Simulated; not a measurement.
## Geometry relaxation of YbMn2Sb2 (part 1 of 2)

- system: YbMn2Sb2 (P-3m1, 5 atoms in the cell)
- method: DFT PBE+U, scalar-relativistic, plane waves, PAW, Ueff = 6 eV on Yb f, spin-polarised

The structure derives from an entry of the Crystallography Open Database. Figures and captions count atoms from 1; the log counts them from 0 in places.

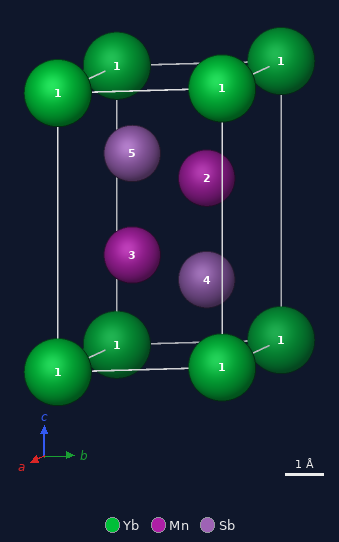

Fig. 1: The structure as given in the input (spheres-only view of the cell of the calculation, seen slightly off an axis; atoms are numbered from 1 in the order of the input). An atom can appear more than once, as a periodic image.

Input:
```yaml
crystal:
  lattice:
    - [4.4449860594, 0.0, 0.0]
    - [-2.2224930297, 3.8494708469, 0.0]
    - [0.0, 0.0, 7.569323353]
  atoms:
    - { symbol: Yb, position: [0.0, 0.0, 0.0] }
    - { symbol: Mn, position: [0.3333333333, 0.6666666667, 0.6185830588], spin: 4.29 }
    - { symbol: Mn, position: [0.6666666667, 0.3333333333, 0.3814169412], spin: 4.29 }
    - { symbol: Sb, position: [0.3333333333, 0.6666666667, 0.2546790654] }
    - { symbol: Sb, position: [0.6666666667, 0.3333333333, 0.7453209346] }
basis:
  ecutwfc: 420
  ecutrho_ratio: 4
kpoints:
  mp_grid: { grid: [6, 6, 4] }
hamiltonian:
  xc: pbe
  hubbard:
    sites:
      - { species: Yb, l: f, u_eff: 6.0, starting_ns: start.occupation_matrices }
    ns_hold: { iters: 6 }
scf:
  occupations: { method: gaussian, width: 0.05 }
  lower_state_search: "off"
output:
  forces: true
  stress: true
  eigenvalues: true
  populations: true
magnetization:
  spin_polarized: true
relax:
  f_tol: 0.01
  max_steps: 40
  cell: { stress_tol: 0.1, fix: [volume] }
```

Run on 8 threads of Intel Xeon @ 2.50GHz (Skylake/Cascade Lake), 189 GiB of memory available, shared host.

Command:
```bash
dft run input.yaml --threads 8 --pin off --max-ram 22528MiB --backend cpu --events-out ev --progress --plain --runs-dir out
```

The program's output:
```
Yb: projections on atomic orbitals take those of the free atom [Kr 4d10] 4f14 5s2 5p6 5d0 6s2, of charge +0.00 (hamiltonian.pseudopotentials.projection_atoms); the dataset's partial waves leave at most 1.5e-4 of an orbital's norm unspanned inside its sphere
Mn: projections on atomic orbitals take those of the free atom [Ne] 3s2 3p6 3d5 4s2, of charge +0.00 (hamiltonian.pseudopotentials.projection_atoms); the dataset's partial waves leave at most 9.0e-7 of an orbital's norm unspanned inside its sphere
Sb: projections on atomic orbitals take those of the free atom [Kr] 4d10 5s2 5p3, of charge +0.00 (hamiltonian.pseudopotentials.projection_atoms); the dataset's partial waves leave at most 3.6e-6 of an orbital's norm unspanned inside its sphere
hamiltonian.hubbard.sites[].starting_ns: atoms 0 take their starting occupation matrices from start.occupation_matrices, whose run converged (SHA-256 )
Engine: dft, x86_64-unknown-linux-gnu
Pseudopotentials: kind: paw
Pseudopotential: Yb, paw, valence charge 24, recommended cutoff 420 eV (normal), Yb.paw
Pseudopotential: Mn, paw, valence charge 15, recommended cutoff 420 eV (normal), Mn.paw
Pseudopotential: Sb, paw, valence charge 15, recommended cutoff 420 eV (normal), Sb.paw
Functional definition: PBE
  parameter kappa = 0.804
  parameter beta = 0.06672455060314922
  exchange = pbe_x(kappa = kappa, mu = beta*pi^2/3)
  correlation = pbe_c(beta = beta)
Crystal: 5 atoms, lattice volume = 129.518 Å³
Basis set: ecut = 420 eV, 2575 PW (Γ), exchange–correlation on 60×60×108 points (8 copies of the dense FFT grid, shifted against one another)
Bands: 56, of which v1, the nominal top of the filled ones, is band 42 counted from 1 (41 counted from 0)
Symmetry: 12 space group operations
Space group: P-3m1 (ITA 164), of the structure as read, at distance tolerance 5.1e-5 Å
Magnetic group: BNS 164.85 (UNI 1315), of the structure as read, at distance tolerance 5.1e-5 Å
k-points: 24 of 144
Non-local potential: Yb, projectors of the file, l = 0: 3, l = 1: 2, l = 2: 2, l = 3: 3
Non-local potential: Mn, projectors of the file, l = 0: 3, l = 1: 2, l = 2: 3, l = 3: 1
Non-local potential: Sb, projectors of the file, l = 0: 2, l = 1: 2, l = 2: 2, l = 3: 2
PAW form: soft (Blöchl's): semilocal exchange-correlation on the pseudo side does not see the compensation charge
PAW one-centre angular grid: Yb, 590 points (default); XC on 64 Gauss nodes
PAW one-centre angular grid: Mn, 590 points (default); XC on 64 Gauss nodes
PAW one-centre angular grid: Sb, 590 points (default); XC on 64 Gauss nodes
Initial density: superposition of atomic densities (chi_scale 0.1, normalization cell)
Starting moments: Σ|m| = 8.58 μB on 2 of 5 sites
Initial wavefunctions: pseudopotential atomic-orbital guess
Functional: x = pbe(κ = 0.804, μ = 0.2195149727645171), c = pbe(β = 0.06672455060314922)
SCF iter   1: F=—  HF=-34561.969019 eV  |F-HF|=—  |Δ(HF+E_count)|=         —  Δρ=4.15e-2 (↑1.80e-2 ↓4.15e-2)  dr2=4.31e0  dr2_m=3.60e-1  M=7.978 μB ∫|m|=8.131 μB  β_m=0.30  ethr=3.10e-3  ⟨swp⟩=6.6  Hψ=10543  notcnv=0  defer=5
preconditioner: auto → Kerker (q_TF=auto, 2.538 Å⁻¹)  [metal: Δε(μ)=0.032 eV  Ē_g=6.659 eV  σ=0.050 eV  W_gap=0.34  n_scr=36 (ndim 8)  ℏωp=20.6 eV  f_vac=0.007  D(μ)=9.43/eV (n_scr^D=98)]
spin=Collinear: Kerker preconditioning applied to the charge; magnetization (m = ρ↑ − ρ↓) channel mixes plain (no charge-response kernel on spin).
SCF iter   2: F=—  HF=-34561.824199 eV  |F-HF|=—  |Δ(HF+E_count)|=   1.45e-1  Δρ=1.39e-2 (↑1.24e-2 ↓1.39e-2)  dr2=4.48e-1  dr2_m=1.30e-1  M=8.402 μB ∫|m|=8.535 μB  β_m=1.00  ethr=3.10e-3  ⟨swp⟩=3.0  Hψ=4494  notcnv=0  defer=270
SCF iter   3: F=—  HF=-34562.148498 eV  |F-HF|=—  |Δ(HF+E_count)|=   3.24e-1  Δρ=7.27e-3 (↑6.91e-3 ↓7.27e-3)  dr2=3.02e-1  dr2_m=3.68e-3  M=8.463 μB ∫|m|=8.677 μB  β_m=1.00  ethr=5.34e-4  ⟨swp⟩=2.8  Hψ=5500  notcnv=0  defer=259
SCF iter   4: F=—  HF=-34562.125861 eV  |F-HF|=—  |Δ(HF+E_count)|=   2.26e-2  Δρ=6.42e-3 (↑6.42e-3 ↓4.84e-3)  dr2=1.26e-1  dr2_m=2.25e-3  M=8.476 μB ∫|m|=8.715 μB  β_m=1.00  ethr=3.60e-4  ⟨swp⟩=3.0  Hψ=5089  notcnv=0  defer=259
SCF iter   5: F=—  HF=-34562.112001 eV  |F-HF|=—  |Δ(HF+E_count)|=   1.39e-2  Δρ=2.83e-3 (↑2.83e-3 ↓2.30e-3)  dr2=2.25e-2  dr2_m=1.26e-3  M=8.526 μB ∫|m|=8.765 μB  β_m=1.00  ethr=1.50e-4  ⟨swp⟩=2.9  Hψ=4085  notcnv=0  defer=254
SCF iter   6: F=—  HF=-34562.127081 eV  |F-HF|=—  |Δ(HF+E_count)|=   1.51e-2  Δρ=2.68e-3 (↑2.68e-3 ↓2.35e-3)  dr2=2.69e-2  dr2_m=2.77e-4  M=8.568 μB ∫|m|=8.804 μB  β_m=1.00  ethr=2.68e-5  ⟨swp⟩=2.3  Hψ=5024  notcnv=0  defer=254
SCF iter   7: F=—  HF=-34562.128328 eV  |F-HF|=—  |Δ(HF+E_count)|=   1.25e-3  Δρ=1.03e-3 (↑1.03e-3 ↓1.03e-3)  dr2=5.13e-3  dr2_m=1.61e-4  M=8.531 μB ∫|m|=8.775 μB  β_m=0.30  ethr=2.68e-5  ⟨swp⟩=2.0  Hψ=3969  notcnv=0  defer=254
Mixer restart at iter 7: flushing history
spin-set hold released at iteration 7 (site moments contracting): the magnetisation degrees of freedom join the quasi-Newton model from the next iteration; the mixer history was flushed
SCF iter   8: F=—  HF=-34562.129322 eV  |F-HF|=—  |Δ(HF+E_count)|=         —  Δρ=5.98e-4 (↑5.15e-4 ↓5.98e-4)  dr2=1.58e-3  dr2_m=1.20e-4  M=8.528 μB ∫|m|=8.773 μB  β_m=0.30  ethr=6.11e-6  ⟨swp⟩=2.0  Hψ=4134  notcnv=0  defer=254
SCF iter   9: F=—  HF=-34562.130008 eV  |F-HF|=—  |Δ(HF+E_count)|=   6.85e-4  Δρ=5.28e-4 (↑4.25e-4 ↓5.28e-4)  dr2=1.21e-3  dr2_m=9.83e-5  M=8.526 μB ∫|m|=8.771 μB  β_m=0.65  ethr=1.88e-6  ⟨swp⟩=2.0  Hψ=3675  notcnv=0  defer=254
SCF iter  10: F=—  HF=-34562.131705 eV  |F-HF|=—  |Δ(HF+E_count)|=   1.70e-3  Δρ=6.35e-4 (↑6.35e-4 ↓6.23e-4)  dr2=1.53e-3  dr2_m=5.09e-6  M=8.528 μB ∫|m|=8.772 μB  β_m=0.49  ethr=1.44e-6  ⟨swp⟩=2.3  Hψ=4430  notcnv=0  defer=254
SCF iter  11: F=—  HF=-34562.131118 eV  |F-HF|=—  |Δ(HF+E_count)|=   5.87e-4  Δρ=1.63e-4 (↑1.47e-4 ↓1.63e-4)  dr2=1.00e-4  dr2_m=9.40e-6  M=8.523 μB ∫|m|=8.768 μB  β_m=0.74  ethr=1.44e-6  ⟨swp⟩=2.6  Hψ=5026  notcnv=0  defer=254
SCF iter  12: F=—  HF=-34562.131185 eV  |F-HF|=—  |Δ(HF+E_count)|=   6.71e-5  Δρ=4.65e-5 (↑4.65e-5 ↓4.59e-5)  dr2=2.33e-5  dr2_m=8.19e-8  M=8.524 μB ∫|m|=8.768 μB  β_m=0.78  ethr=1.19e-7  ⟨swp⟩=2.1  Hψ=4363  notcnv=0  defer=254
SCF iter  13: F=—  HF=-34562.131191 eV  |F-HF|=—  |Δ(HF+E_count)|=   5.65e-6  Δρ=4.66e-5 (↑4.09e-5 ↓4.66e-5)  dr2=1.43e-5  dr2_m=7.51e-8  M=8.524 μB ∫|m|=8.769 μB  β_m=0.89  ethr=2.77e-8  ⟨swp⟩=2.1  Hψ=4372  notcnv=0  defer=254
SCF iter  14: F=—  HF=-34562.131196 eV  |F-HF|=—  |Δ(HF+E_count)|=   4.93e-6  Δρ=5.53e-5 (↑4.62e-5 ↓5.53e-5)  dr2=1.55e-5  dr2_m=1.05e-7  M=8.523 μB ∫|m|=8.767 μB  β_m=0.77  ethr=1.71e-8  ⟨swp⟩=2.0  Hψ=4364  notcnv=0  defer=254
SCF iter  15: F=—  HF=-34562.131195 eV  |F-HF|=—  |Δ(HF+E_count)|=   8.01e-7  Δρ=9.04e-6 (↑8.16e-6 ↓9.04e-6)  dr2=7.96e-7  dr2_m=9.77e-10  M=8.524 μB ∫|m|=8.768 μB  β_m=0.78  ethr=1.71e-8  ⟨swp⟩=2.0  Hψ=3383  notcnv=0  defer=254
SCF iter  16: F=—  HF=-34562.131195 eV  |F-HF|=—  |Δ(HF+E_count)|=   3.38e-7  Δρ=6.02e-6 (↑4.19e-6 ↓6.02e-6)  dr2=3.25e-7  dr2_m=2.67e-9  M=8.524 μB ∫|m|=8.768 μB  β_m=0.89  ethr=9.47e-10  ⟨swp⟩=2.0  Hψ=4410  notcnv=0  defer=254
SCF iter  17: F=-34562.131195 eV  HF=-34562.131195 eV  |F-HF|=2.63e-8  |Δ(HF+E_count)|=   9.72e-9  Δρ=1.89e-6 (↑1.82e-6 ↓1.89e-6)  dr2=4.03e-8  dr2_m=1.72e-9  M=8.524 μB ∫|m|=8.768 μB  ethr=1.19e-10  ⟨swp⟩=11.4  Hψ=14880  notcnv=0
SCF 1 converged in 17 iterations: F = -34562.131195 eV  dr2 = 4.03e-8
  greatest PAW one-centre occupation: 1.002 electrons in one spin orbital (limit 2), on the Mn atom at site 2 (counted from 0), in its partial waves of l = 1
relax step   1: F+E_penalty+E_count = -34562.13119544 eV  Δ(F+E_penalty+E_count) = +0.000e0 eV  max|allowed force component| = 1.373e-2 eV/Å  Δτ_max = 0.0000 Å  P = -0.033 GPa  Ω = 129.518 Å³  fix = [volume]  reactions: volume -0.033 GPa  (17 SCF iters, dr2 threshold 1.00e-7 eV, accepted)
Initial density: handed on by an earlier stage of this run
Starting moments: Σ|m| = 8.58 μB on 2 of 5 sites; this step starts from the density that it was given
Initial wavefunctions: those handed on with the density
iter 1 solved again at ethr=4.46e-7 eV; its pass at ethr=3.10e-3 eV (dr2=3.74e-4 eV) is discarded
SCF iter   1: F=—  HF=-34562.131257 eV  |F-HF|=—  |Δ(HF+E_count)|=         —  Δρ=3.31e-4 (↑1.48e-4 ↓3.31e-4)  dr2=3.65e-4  dr2_m=5.63e-5  M=8.511 μB ∫|m|=8.758 μB  β_m=0.30  ethr=4.46e-7  ⟨swp⟩=2.0  Hψ=9620  notcnv=0
preconditioner: auto → Kerker (q_TF=auto, 2.538 Å⁻¹)  [metal: Δε(μ)=0.024 eV  Ē_g=6.310 eV  σ=0.050 eV  W_gap=0.27  n_scr=36 (ndim 8)  ℏωp=20.6 eV  f_vac=0.021  D(μ)=4.04/eV (n_scr^D=34)]
spin=Collinear: Kerker preconditioning applied to the charge; magnetization (m = ρ↑ − ρ↓) channel mixes plain (no charge-response kernel on spin).
SCF iter   2: F=—  HF=-34562.131243 eV  |F-HF|=—  |Δ(HF+E_count)|=   1.39e-5  Δρ=1.76e-4 (↑1.64e-4 ↓1.76e-4)  dr2=1.50e-4  dr2_m=2.78e-5  M=8.512 μB ∫|m|=8.759 μB  β_m=0.50  ethr=4.35e-7  ⟨swp⟩=1.0  Hψ=2690  notcnv=0
SCF iter   3: F=—  HF=-34562.131235 eV  |F-HF|=—  |Δ(HF+E_count)|=   7.96e-6  Δρ=1.23e-4 (↑3.57e-5 ↓1.23e-4)  dr2=9.50e-5  dr2_m=4.29e-6  M=8.511 μB ∫|m|=8.758 μB  β_m=0.48  ethr=1.79e-7  ⟨swp⟩=1.4  Hψ=2992  notcnv=0
SCF iter   4: F=—  HF=-34562.131225 eV  |F-HF|=—  |Δ(HF+E_count)|=   1.05e-5  Δρ=3.16e-5 (↑2.68e-5 ↓3.16e-5)  dr2=8.32e-6  dr2_m=5.26e-7  M=8.512 μB ∫|m|=8.758 μB  β_m=0.59  ethr=1.13e-7  ⟨swp⟩=1.9  Hψ=3826  notcnv=0
SCF iter   5: F=—  HF=-34562.131228 eV  |F-HF|=—  |Δ(HF+E_count)|=   3.30e-6  Δρ=3.49e-5 (↑2.69e-5 ↓3.49e-5)  dr2=3.71e-6  dr2_m=4.02e-7  M=8.512 μB ∫|m|=8.759 μB  β_m=0.50  ethr=9.91e-9  ⟨swp⟩=2.2  Hψ=4526  notcnv=0
SCF iter   6: F=—  HF=-34562.131226 eV  |F-HF|=—  |Δ(HF+E_count)|=   1.53e-6  Δρ=9.31e-6 (↑9.31e-6 ↓7.08e-6)  dr2=5.73e-7  dr2_m=1.55e-8  M=8.513 μB ∫|m|=8.759 μB  β_m=0.60  ethr=4.42e-9  ⟨swp⟩=2.1  Hψ=3838  notcnv=0
SCF iter   7: F=—  HF=-34562.131226 eV  |F-HF|=—  |Δ(HF+E_count)|=   5.37e-8  Δρ=3.94e-6 (↑3.94e-6 ↓3.43e-6)  dr2=1.05e-7  dr2_m=2.29e-9  M=8.513 μB ∫|m|=8.759 μB  β_m=0.60  ethr=6.82e-10  ⟨swp⟩=2.3  Hψ=4409  notcnv=0
Mixer restart at iter 7: flushing history
SCF iter   8: F=—  HF=-34562.131226 eV  |F-HF|=—  |Δ(HF+E_count)|=         —  Δρ=1.46e-6 (↑1.27e-6 ↓1.46e-6)  dr2=1.89e-8  dr2_m=2.90e-10  M=8.513 μB ∫|m|=8.759 μB  β_m=0.60  ethr=1.25e-10  ⟨swp⟩=2.1  Hψ=3880  notcnv=0
SCF iter   9: F=-34562.131226 eV  HF=-34562.131226 eV  |F-HF|=4.42e-9  |Δ(HF+E_count)|=  9.97e-10  Δρ=1.16e-6 (↑8.20e-7 ↓1.16e-6)  dr2=1.14e-8  dr2_m=1.98e-10  M=8.513 μB ∫|m|=8.759 μB  ethr=1.40e-11  ⟨swp⟩=5.0  Hψ=9748  notcnv=0
SCF 2 converged in 9 iterations: F = -34562.131226 eV  dr2 = 1.14e-8
relax step   2: F+E_penalty+E_count = -34562.13122636 eV  Δ(F+E_penalty+E_count) = -3.092e-5 eV  max|allowed force component| = 6.388e-3 eV/Å  Δτ_max = 0.0036 Å  P = -0.023 GPa  Ω = 129.518 Å³  energy of the carried Pulay correction = +4.269e-17 eV  fix = [volume]  reactions: volume -0.023 GPa  (9 SCF iters, dr2 threshold 1.18e-8 eV, accepted)
Initial wavefunctions: pseudopotential atomic-orbital guess (no wavefunctions were taken with the density)
iter 1 solved again at ethr=2.37e-7 eV; its pass at ethr=3.10e-3 eV (dr2=1.99e-4 eV) is discarded
SCF iter   1: F=—  HF=-34562.131235 eV  |F-HF|=—  |Δ(HF+E_count)|=         —  Δρ=1.57e-6 (↑1.17e-6 ↓1.57e-6)  dr2=1.98e-8  dr2_m=2.33e-10  M=8.513 μB ∫|m|=8.759 μB  β_m=0.30  ethr=2.37e-7  ⟨swp⟩=4.0  Hψ=19896  notcnv=0
eigensolver tolerance schedule: the retry pair's looser diagonalisation over-reported the residual by 10039.14 of it (diagonalisation noise at 3.28 of the residual, at the tolerance the schedule requests for it); recorded, not acted on — ethr = c·dr2/N_el stays at c = 1.0e-1
preconditioner: auto → Kerker (q_TF=auto, 2.538 Å⁻¹)  [metal: Δε(μ)=0.024 eV  Ē_g=6.309 eV  σ=0.050 eV  W_gap=0.27  n_scr=36 (ndim 8)  ℏωp=20.6 eV  f_vac=0.021  D(μ)=4.05/eV (n_scr^D=34)]
spin=Collinear: Kerker preconditioning applied to the charge; magnetization (m = ρ↑ − ρ↓) channel mixes plain (no charge-response kernel on spin).
SCF iter   2: F=—  HF=-34562.131235 eV  |F-HF|=—  |Δ(HF+E_count)|=   1.33e-7  Δρ=1.00e-6 (↑9.80e-7 ↓1.00e-6)  dr2=1.04e-8  dr2_m=9.69e-11  M=8.513 μB ∫|m|=8.759 μB  β_m=0.30  ethr=2.36e-11  ⟨swp⟩=3.9  Hψ=7864  notcnv=0
SCF iter   3: F=—  HF=-34562.131235 eV  |F-HF|=—  |Δ(HF+E_count)|=  2.18e-10  Δρ=7.90e-7 (↑6.98e-7 ↓7.90e-7)  dr2=7.36e-9  dr2_m=1.02e-10  M=8.513 μB ∫|m|=8.759 μB  β_m=0.65  ethr=1.24e-11  ⟨swp⟩=2.0  Hψ=2971  notcnv=0
SCF iter   4: F=—  HF=-34562.131235 eV  |F-HF|=—  |Δ(HF+E_count)|=   1.30e-9  Δρ=1.15e-6 (↑6.53e-7 ↓1.15e-6)  dr2=5.27e-9  dr2_m=1.92e-10  M=8.513 μB ∫|m|=8.759 μB  β_m=0.55  ethr=8.76e-12  ⟨swp⟩=2.2  Hψ=3705  notcnv=0
SCF iter   5: F=—  HF=-34562.131235 eV  |F-HF|=—  |Δ(HF+E_count)|=  5.38e-10  Δρ=5.14e-7 (↑4.14e-7 ↓5.14e-7)  dr2=1.33e-9  dr2_m=4.73e-11  M=8.513 μB ∫|m|=8.759 μB  β_m=0.54  ethr=6.27e-12  ⟨swp⟩=2.0  Hψ=3801  notcnv=0
SCF iter   6: F=—  HF=-34562.131235 eV  |F-HF|=—  |Δ(HF+E_count)|=  2.33e-10  Δρ=3.85e-7 (↑2.41e-7 ↓3.85e-7)  dr2=6.75e-10  dr2_m=1.64e-11  M=8.513 μB ∫|m|=8.759 μB  β_m=0.75  ethr=1.59e-12  ⟨swp⟩=2.0  Hψ=3761  notcnv=0
SCF iter   7: F=-34562.131235 eV  HF=-34562.131235 eV  |F-HF|=2.91e-11  |Δ(HF+E_count)|=  5.82e-11  Δρ=1.21e-7 (↑9.57e-8 ↓1.21e-7)  dr2=6.74e-11  dr2_m=4.36e-12  M=8.513 μB ∫|m|=8.759 μB  ethr=1.00e-12  ⟨swp⟩=3.8  Hψ=10743  notcnv=0
SCF 3 converged in 7 iterations: F = -34562.131235 eV  dr2 = 6.74e-11
relax step   3: F+E_penalty+E_count = -34562.13123451 eV  Δ(F+E_penalty+E_count) = -8.153e-6 eV  max|allowed force component| = 6.425e-3 eV/Å  Δτ_max = 0.0000 Å  P = -0.023 GPa  Ω = 129.518 Å³  fix = [volume]  reactions: volume -0.023 GPa  stress off target by 1.36e-2 GPa on what of the cell is left free  SCF on the basis re-selected at this cell (its energy is not comparable with the rows above)  (7 SCF iters)
```

Cost: the PBE+U fixed-volume relaxation behind this (5 atoms in its input) took 28 s of wall time on 8 threads of Intel Xeon at 2.5 GHz (Skylake/Cascade Lake). The machine was shared, and the program was a development build.
